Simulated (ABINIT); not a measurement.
## BaThO3 (Pm-3m): zone-centre phonons

Aim: the zone-centre modes of BaThO3 (Pm-3m).

Main program and level: ABINIT 10.8.3; DFT LDA, scalar-relativistic, plane waves, PseudoDojo stringent norm-conserving pseudopotentials.

The database entry behind the starting cell is an old determination (1934), so it need not match the best structure at ambient conditions.

## Step 1: Starting point

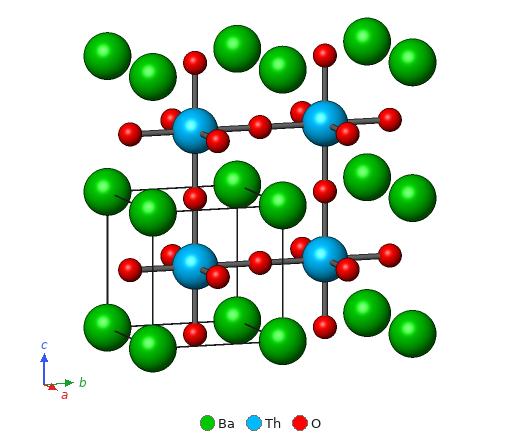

The starting structure, seen slightly off an axis (barium green, thorium blue, oxygen red). 1×2×2 cells are drawn. Some periodic images of atoms are drawn too.

Structure file:

```cif
data_structure
_symmetry_space_group_name_H-M 'Pm-3m'
_symmetry_Int_Tables_number 221
_cell_length_a 4.4800
_cell_length_b 4.4800
_cell_length_c 4.4800
_cell_angle_alpha 90.000
_cell_angle_beta 90.000
_cell_angle_gamma 90.000
_cell_volume 89.92
loop_
_atom_site_label
_atom_site_type_symbol
_atom_site_symmetry_multiplicity
_atom_site_Wyckoff_symbol
_atom_site_fract_x
_atom_site_fract_y
_atom_site_fract_z
_atom_site_occupancy
Ba1 Ba 1 a 0.00000 0.00000 0.00000 1
Th1 Th 1 b 0.50000 0.50000 0.50000 1
O1 O 3 c 0.50000 0.50000 0.00000 1
```

## Step 2: A probe with smearing

A first run with smearing and empty bands tells whether the crystal has a gap, which decides between fixed occupations and smearing later on.

File probe.abi:

```
# ground state
tolvrs 1.0d-08
prtden 1
prtwf 1

# basis, mesh and filling
ecut 40.0
ngkpt 4 4 4
nshiftk 1
shiftk 0.0 0.0 0.0
istwfk *1
occopt 7
tsmear 0.005
nband 39
nstep 100
diemac 9.0
prtebands 0
prtgsr 0
useylm 1

# cell and atoms
acell 8.465973038 8.465973038 8.465973038
rprim 
    1.0 0.0 0.0
    0.0 1.0 0.0
    0.0 0.0 1.0
ntypat 3
znucl 56 90 8
natom 5
typat 1 2 3 3 3
xred 
    0.0 0.0 0.0
    0.5 0.5 0.5
    0.5 0.5 0.0
    0.0 0.5 0.5
    0.5 0.0 0.5
pp_dirpath "./pseudo"
pseudos "Ba.upf, Th.upf, O.upf"
```

Command:

```sh
$ OMP_NUM_THREADS=1 mpirun -n 4 abinit probe.abi > probe.log
```

Numbers of over 12 decimals in the logs are rounded to 6 here.

probe.abo, the main output file:

```text
[banners, grids, parts of the stress and lines that vanish by symmetry left out]
- input  file    -> probe.abi
- output file    -> probe.abo
- root for input  files -> probei
[...]
Symmetries : space group Pm -3 m (#221); Bravais cP (primitive cubic)
[...]
mpw =        7400          nfft =      125000          nkpt =          10
[...]
== DATASET  1 ==================================================================
[...]
cutoff_energies: {ecut:  40.0, pawecutdg:  -1.0, }
[...]
ETOT  1  -510.98446531353    -5.110E+02 2.631E-01 2.367E+03
 ETOT  2  -510.17215356485     8.123E-01 1.110E-01 5.787E+03
 ETOT  3  -511.87927652549    -1.707E+00 1.523E-02 1.473E+02
 ETOT  4  -511.91569122845    -3.641E-02 1.428E-02 4.426E+01
 ETOT  5  -511.92415620262    -8.465E-03 5.577E-03 4.464E+00
[...]
ETOT 13  -511.92459266837    -2.899E-11 5.132E-04 3.110E-08
 ETOT 14  -511.92459266840    -2.217E-11 1.169E-03 1.481E-10
 At SCF step   14       vres2   =  1.48E-10 < tolvrs=  1.00E-08 =>converged.
[...]
sigma(1 1)=  2.81246387E-04  sigma(3 2)=  0.00000000E+00
  sigma(2 2)=  2.81246387E-04  sigma(3 1)=  0.00000000E+00
  sigma(3 3)=  2.81246387E-04  sigma(2 1)=  0.00000000E+00
[...]
convergence: {deltae: -2.217E-11, res2:  1.481E-10, residm:  1.169E-03, diffor: null, }
etotal    :  -5.11924593E+02
[...]
sigma(1 1)=  2.81246387E-04  sigma(3 2)=  0.00000000E+00
  sigma(2 2)=  2.81246387E-04  sigma(3 1)=  0.00000000E+00
  sigma(3 3)=  2.81246387E-04  sigma(2 1)=  0.00000000E+00
[...]
- sigma(1 1)=  8.27455438E+00  sigma(3 2)=  0.00000000E+00
- sigma(2 2)=  8.27455438E+00  sigma(3 1)=  0.00000000E+00
- sigma(3 3)=  8.27455438E+00  sigma(2 1)=  0.00000000E+00
[...]
fcart     -0.0000000000E+00 -0.0000000000E+00 -0.0000000000E+00
           strten      2.8124638696E-04  2.8124638696E-04  2.8124638696E-04
================================================================================

[key lines of the parts left out:]
pressure_GPa:  -8.2746E+00
```

Elapsed: 56 s, on 4 MPI ranks of Arm Neoverse V1, shared host; 3.7 min of CPU time.

Read from the output:

- volume per atom: 17.98 Å³
- pressure: -8.275 GPa
- gap on the k-mesh: 2.858 eV

A gap of 2.9 eV opens on this mesh, so the crystal is taken as an insulator; the printed pressure holds the stress of the finite basis too.

## Step 3: Self-consistent run for the response

The response is built on these wavefunctions, so the potential is converged far more tightly than an energy would need.

gs.abi, as its differences from probe.abi of step 2:

```diff
@@ -1,3 +1,3 @@
 # ground state
-tolvrs 1.0d-08
+tolvrs 1.0d-16
 prtden 1
@@ -11,5 +11,4 @@
 istwfk *1
-occopt 7
-tsmear 0.005
-nband 39
+occopt 1
+nband 29
 nstep 100
```

Command:

```sh
$ OMP_NUM_THREADS=1 mpirun -n 4 abinit gs.abi > gs.log
```

gs.abo, the main output file:

```text
[banners, grids, parts of the stress and lines that vanish by symmetry left out]
- input  file    -> gs.abi
- output file    -> gs.abo
- root for input  files -> gsi
[...]
Symmetries : space group Pm -3 m (#221); Bravais cP (primitive cubic)
[...]
mpw =        7400          nfft =      125000          nkpt =          10
[...]
== DATASET  1 ==================================================================
[...]
cutoff_energies: {ecut:  40.0, pawecutdg:  -1.0, }
[...]
ETOT  1  -510.52404012197    -5.105E+02 2.639E-01 4.668E+02
 ETOT  2  -511.55651459305    -1.032E+00 5.763E-02 2.065E+03
 ETOT  3  -511.79027681090    -2.338E-01 3.632E-03 1.093E+03
 ETOT  4  -511.75580621637     3.447E-02 1.120E-03 8.431E+02
 ETOT  5  -511.92298529599    -1.672E-01 6.531E-04 5.648E+00
[...]
ETOT 26  -511.92459266846    -4.439E-11 3.141E-20 5.620E-16
 ETOT 27  -511.92459266840     5.872E-11 3.128E-21 4.570E-18
 At SCF step   27       vres2   =  4.57E-18 < tolvrs=  1.00E-16 =>converged.
[...]
sigma(1 1)=  2.81248183E-04  sigma(3 2)=  0.00000000E+00
  sigma(2 2)=  2.81248183E-04  sigma(3 1)=  0.00000000E+00
  sigma(3 3)=  2.81248183E-04  sigma(2 1)=  0.00000000E+00
[...]
convergence: {deltae:  5.872E-11, res2:  4.570E-18, residm:  3.128E-21, diffor: null, }
etotal    :  -5.11924593E+02
[...]
sigma(1 1)=  2.81248183E-04  sigma(3 2)=  0.00000000E+00
  sigma(2 2)=  2.81248183E-04  sigma(3 1)=  0.00000000E+00
  sigma(3 3)=  2.81248183E-04  sigma(2 1)=  0.00000000E+00
[...]
- sigma(1 1)=  8.27460722E+00  sigma(3 2)=  0.00000000E+00
- sigma(2 2)=  8.27460722E+00  sigma(3 1)=  0.00000000E+00
- sigma(3 3)=  8.27460722E+00  sigma(2 1)=  0.00000000E+00
[...]
fcart     -0.0000000000E+00 -0.0000000000E+00 -0.0000000000E+00
           strten      2.8124818302E-04  2.8124818302E-04  2.8124818302E-04
================================================================================

[key lines of the parts left out:]
pressure_GPa:  -8.2746E+00
```

Run time: 69 s. Hardware: 4 MPI ranks; 4.6 min of CPU time.

The cell stands at -8.3 GPa, so the frequencies below are those of a cell under stress.

## Step 4: The gap at rest

Empty bands on the ground state's density check that the gap assumed so far is there in this cell.

File gap.abi:

```
# empty bands on the ground state's density
iscf -2
getden_filepath "gso_DEN"
tolwfr 1.0d-12
nbdbuf 2
prtwf 0

# basis, mesh and filling
ecut 40.0
ngkpt 4 4 4
nshiftk 1
shiftk 0.0 0.0 0.0
istwfk *1
occopt 1
nband 33
nstep 100
diemac 9.0
prtebands 0
prtgsr 0
useylm 1

# cell and atoms
acell 8.465973038 8.465973038 8.465973038
rprim 
    1.0 0.0 0.0
    0.0 1.0 0.0
    0.0 0.0 1.0
ntypat 3
znucl 56 90 8
natom 5
typat 1 2 3 3 3
xred 
    0.0 0.0 0.0
    0.5 0.5 0.5
    0.5 0.5 0.0
    0.0 0.5 0.5
    0.5 0.0 0.5
pp_dirpath "./pseudo"
pseudos "Ba.upf, Th.upf, O.upf"
```

Command:

```sh
$ OMP_NUM_THREADS=1 mpirun -n 4 abinit gap.abi > gap.log
```

gap.abo, the main output file:

```text
[banners, grids, parts of the stress and lines that vanish by symmetry left out]
- input  file    -> gap.abi
- output file    -> gap.abo
- root for input  files -> gapi
[...]
Symmetries : space group Pm -3 m (#221); Bravais cP (primitive cubic)
[...]
mpw =        7400          nfft =      125000          nkpt =          10
[...]
== DATASET  1 ==================================================================
[...]
cutoff_energies: {ecut:  40.0, pawecutdg:  -1.0, }
[...]
-outvars: echo values of variables after computation
            acell      8.4659730380E+00  8.4659730380E+00  8.4659730380E+00 Bohr
================================================================================
```

Elapsed: 59 s, on 4 MPI ranks.

In this cell the gap on the mesh is 2.9 eV, direct, so fixed occupations hold.

## Step 5: Zone-centre response

The derivative of the wavefunctions by k comes first, since the response to a field is built on it; then the field and the displacements that symmetry doesn't supply are solved at q = 0.

It reads the wavefunctions written in step 3.

File dfpt_gamma.abi:

```
ndtset 2

# common to the responses
getwfk_filepath "gso_WFK"
kptopt 2
nqpt 1
qpt 0.0 0.0 0.0
asr 0
chneut 0

# d/dk
rfelfd1 2
rfdir1 1 1 1
iscf1 -3
tolwfr1 1.0d-20

# displacements, field
rfphon2 1
rfatpol2 1 5
rfdir2 1 1 1
rfelfd2 3
getddk2 1
tolvrs2 1.0d-10
prtwf2 0

# basis, mesh and filling
ecut 40.0
ngkpt 4 4 4
nshiftk 1
shiftk 0.0 0.0 0.0
istwfk *1
occopt 1
nband 29
nstep 100
diemac 9.0
prtebands 0
prtgsr 0
useylm 1

# cell and atoms
acell 8.465973038 8.465973038 8.465973038
rprim 
    1.0 0.0 0.0
    0.0 1.0 0.0
    0.0 0.0 1.0
ntypat 3
znucl 56 90 8
natom 5
typat 1 2 3 3 3
xred 
    0.0 0.0 0.0
    0.5 0.5 0.5
    0.5 0.5 0.0
    0.0 0.5 0.5
    0.5 0.0 0.5
pp_dirpath "./pseudo"
pseudos "Ba.upf, Th.upf, O.upf"
```

Command:

```sh
$ OMP_NUM_THREADS=1 mpirun -n 4 abinit dfpt_gamma.abi > dfpt_gamma.log
```

dfpt_gamma.abo, the main output file:

```text
[banners, grids, parts of the stress and lines that vanish by symmetry left out]
- input  file    -> dfpt_gamma.abi
- output file    -> dfpt_gamma.abo
- root for input  files -> dfpt_gammai
[...]
DATASET    1 : space group Pm -3 m (#221); Bravais cP (primitive cubic)
[...]
nfft =      125000          nkpt =          36
[...]
DATASET    2 : space group Pm -3 m (#221); Bravais cP (primitive cubic)
[...]
nfft =      125000          nkpt =          36
[...]
== DATASET  1 ==================================================================
[...]
cutoff_energies: {ecut:  40.0, pawecutdg:  -1.0, }
[...]
-  8.00000   6.00000  201201                  znucl, zion, pspdat
[...]
Perturbation : derivative vs k along direction   1
[...]
-ETOT  1  -32.895143840078     -3.290E+01 1.971E-01 0.000E+00
 ETOT  2  -33.140519827516     -2.454E-01 2.633E-02 0.000E+00
 ETOT  3  -33.157090527338     -1.657E-02 8.247E-04 0.000E+00
 ETOT  4  -33.158615733182     -1.525E-03 1.748E-04 0.000E+00
 ETOT  5  -33.158787444009     -1.717E-04 1.686E-05 0.000E+00
[...]
At SCF step   25   max residual=  9.97E-21 < tolwfr=  1.00E-20 =>converged.
[...]
Perturbation : derivative vs k along direction   2
[...]
-ETOT  1  -32.893928929973     -3.289E+01 1.971E-01 0.000E+00
[...]
At SCF step   25   max residual=  1.00E-20 < tolwfr=  1.00E-20 =>converged.
[...]
Perturbation : derivative vs k along direction   3
[...]
-ETOT  1  -32.895143851896     -3.290E+01 1.971E-01 0.000E+00
[...]
At SCF step   25   max residual=  9.97E-21 < tolwfr=  1.00E-20 =>converged.
[...]
1        1       0.6398976708   -0.0000000000
     1        2       0.0000000000    0.0000000000
     1        3       0.0000000000    0.0000000000
     2        1       0.0000000000    0.0000000000
     2        2       0.6398976707    0.0000000000
     2        3       0.0000000000    0.0000000000
     3        1       0.0000000000    0.0000000000
     3        2       0.0000000000    0.0000000000
     3        3       0.6398976707    0.0000000000
[...]
== DATASET  2 ==================================================================
[...]
cutoff_energies: {ecut:  40.0, pawecutdg:  -1.0, }
[...]
Perturbation : displacement of atom   1   along direction   1
[...]
-ETOT  1   1.173448     -9.398E+02 2.374E+00 1.705E+03
[...]
At SCF step   13       vres2   =  1.59E-11 < tolvrs=  1.00E-10 =>converged.
[...]
Perturbation : displacement of atom   2   along direction   1
[...]
-ETOT  1   33.665432852597     -4.148E+04 1.002E+02 3.432E+03
[...]
At SCF step   17       vres2   =  7.38E-11 < tolvrs=  1.00E-10 =>converged.
[...]
Perturbation : displacement of atom   3   along direction   1
[...]
-ETOT  1   6.522052     -4.646E+03 2.766E+00 1.024E+04
[...]
At SCF step   17       vres2   =  4.71E-11 < tolvrs=  1.00E-10 =>converged.
[...]
Perturbation : displacement of atom   3   along direction   3
[...]
-ETOT  1   22.128240911025     -4.902E+03 6.208E+00 1.485E+04
[...]
At SCF step   16       vres2   =  4.82E-11 < tolvrs=  1.00E-10 =>converged.
[...]
Perturbation : homogeneous electric field along direction   1
[...]
-ETOT  1  -82.953927649008     -8.295E+01 1.154E+00 1.552E+04
[...]
ETOT 16  -89.844382608845     -4.547E-12 1.052E-12 4.095E-10
 ETOT 17  -89.844382608846     -7.248E-13 2.234E-13 2.603E-11
 At SCF step   17       vres2   =  2.60E-11 < tolvrs=  1.00E-10 =>converged.
[...]
Dielectric tensor, in cartesian coordinates,
[...]
1    7   1    7         4.3780352282        -0.0000000000
   1    7   2    7        -0.0000000000        -0.0000000000
   1    7   3    7        -0.0000000000        -0.0000000000
   2    7   1    7        -0.0000000000        -0.0000000000
   2    7   2    7         4.3780352282        -0.0000000000
   2    7   3    7        -0.0000000000        -0.0000000000
   3    7   1    7        -0.0000000000        -0.0000000000
   3    7   2    7        -0.0000000000        -0.0000000000
   3    7   3    7         4.3780352282        -0.0000000000
  Effective charges, in cartesian coordinates,
[...]
1    1   1    7         2.7498376983         0.0000000000
   2    1   1    7         0.0000000000         0.0000000000
   3    1   1    7         0.0000000000         0.0000000000
   1    2   1    7         5.0487633732         0.0000000000
   2    2   1    7         0.0000000000         0.0000000000
[...]
Effective charges, in cartesian coordinates,
[...]
2    7   1    5         0.0000000000         0.0000000000
   3    7   1    5         0.0000000000         0.0000000000
   1    7   2    5         0.0000000000         0.0000000000
   2    7   2    5        -4.5978318923         0.0000000000
   3    7   2    5         0.0000000000         0.0000000000
   1    7   3    5         0.0000000000         0.0000000000
   2    7   3    5         0.0000000000         0.0000000000
   3    7   3    5        -1.5908648300         0.0000000000
  Phonon wavevector (reduced coordinates) :  0.00000  0.00000  0.00000
 Phonon energies in Hartree :
[...]
Phonon frequencies in cm-1    :
- -1.367706E+02 -1.367706E+02 -1.367706E+02 -1.210480E+02 -1.210480E+02
- -1.210480E+02  4.541663E+00  4.541663E+00  4.541663E+00  1.210164E+02
-  1.210164E+02  1.210164E+02  5.248013E+02  5.248013E+02  5.248013E+02
  Phonon at Gamma, with non-analyticity in the
[...]
Phonon energies in Hartree :
[...]
Phonon frequencies in cm-1    :
- -1.367706E+02 -1.367706E+02 -1.210480E+02 -1.210480E+02 -1.210480E+02
-  4.536924E+00  4.541663E+00  4.541663E+00  8.090955E+01  1.210164E+02
-  1.210164E+02  1.566721E+02  5.248013E+02  5.248013E+02  6.823381E+02
  Phonon at Gamma, with non-analyticity in the
[...]
Phonon energies in Hartree :
[...]
Phonon frequencies in cm-1    :
- -1.367706E+02 -1.367706E+02 -1.210480E+02 -1.210480E+02 -1.210480E+02
-  4.536924E+00  4.541663E+00  4.541663E+00  8.090955E+01  1.210164E+02
-  1.210164E+02  1.566721E+02  5.248013E+02  5.248013E+02  6.823381E+02
  Phonon at Gamma, with non-analyticity in the
[...]
Phonon energies in Hartree :
[...]
Phonon frequencies in cm-1    :
- -1.367706E+02 -1.367706E+02 -1.210480E+02 -1.210480E+02 -1.210480E+02
-  4.536924E+00  4.541663E+00  4.541663E+00  8.090955E+01  1.210164E+02
-  1.210164E+02  1.566721E+02  5.248013E+02  5.248013E+02  6.823381E+02
[...]
fcart2     0.0000000000E+00  0.0000000000E+00  0.0000000000E+00
           strten2     0.0000000000E+00  0.0000000000E+00  0.0000000000E+00
================================================================================
```

Elapsed: 14 min, on 4 MPI ranks; 57 min of CPU time.

This step gave:

```
miss of the charge sum rule                                       : 0.01904 e
largest acoustic frequency at the zone centre before the sum rule : 4.54 cm⁻¹
highest optical zone-centre mode (no LO-TO term)                  : 524.8 cm⁻¹
lowest optical zone-centre mode                                   : -136.8 cm⁻¹
mean high-frequency dielectric constant                           : 4.378
largest Born charge in size (third of the trace)                  : 5.049 e
```

Born charge (rows field, columns displacement), before the sum rule (e), principal values of the symmetric part by kind of site:

| atom | atoms with these values | low | middle | high | mean |
| --- | --- | --- | --- | --- | --- |
| Ba1 | 1 | 2.75 | 2.75 | 2.75 | 2.75 |
| Th2 | 1 | 5.05 | 5.05 | 5.05 | 5.05 |
| O3 | 3 | -4.60 | -1.59 | -1.59 | -2.59 |

In full for Th2:

```
5.05 0.00 0.00
0.00 5.05 0.00
0.00 0.00 5.05
```

High-frequency dielectric tensor:

```
4.38 0.00 0.00
0.00 4.38 0.00
0.00 0.00 4.38
```

The acoustic modes at Γ come out as far as 4.5 cm⁻¹ from zero, where they should vanish, a small numerical error; the Born charges miss their sum rule by 0.019 e, which is good. The lowest optical mode is imaginary, 137i cm⁻¹, an instability at this level and on this k mesh.

[end of part 1 of 2]

[Host names and launcher messages were left out of these logs when they were recorded.]

[Logs are printed without paths, hosts, clocks, repeated set-up lines and the standing remarks that a program may print on its own settings, such as how far it seeks lower states.]

[Hosts, paths, dates, database ids (printed as entryN), source tags and the programs' standing remarks are cut or masked in the printed files.]
